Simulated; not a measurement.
# Real and imaginary parts of ε for ZnO

Zincite (ZnO), space group P6₃mc (No. 186); a = 3.249 Å and c = 5.206 Å. The program computed the response with r²SCAN, from independent transitions between the bands, on a mesh of 12 × 12 × 7 k-points with the bands interpolated in between, with Gaussian lines of 0.17 eV full width.

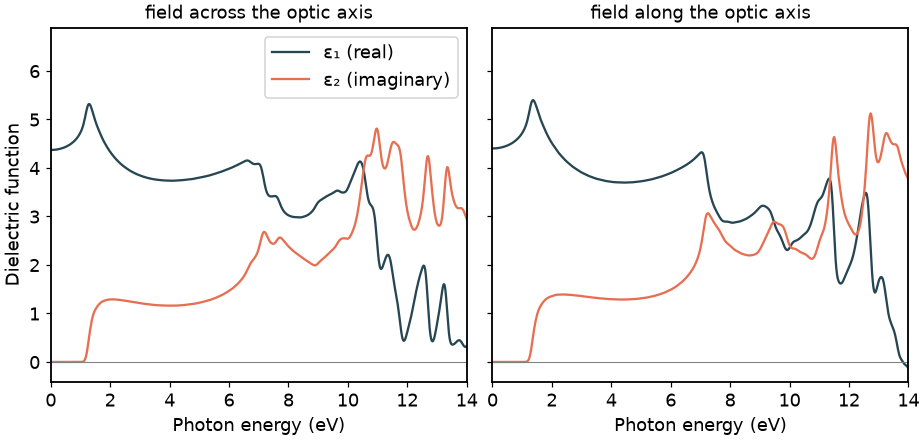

The curve of ε₁ starts from ε∞ = 4.37 with the field across the optic axis, which gives a refractive index of 2.09 for light well below the gap. ε₂ is largest at 11.0 eV (4.81) and almost as large at 11.5 eV, with further clear peaks at 12.7 and 13.4 eV. This ε₁ stays positive throughout the range shown. With the field along the optic axis, ε₁ starts from 4.40 (an index of 2.10). ε₂ is largest at 12.7 eV, where it reaches 5.13, with further clear peaks at 7.2, 11.5 and 13.3 eV. The smallest vertical gap is 1.23 eV.

Excitons are missing, so measured absorption is stronger near its onset. Local fields are left out too. The gap of r²SCAN is as a rule too small: direct transitions that show just above it here may need more energy in the real crystal.

Run time: 35 s on 4 threads of Arm Neoverse V1, shared host (SCF, optical response and bands, r2SCAN, ZnO, 4 atoms, k-mesh 8×8×5, cutoff 500 eV, dense mesh 12×12×7).
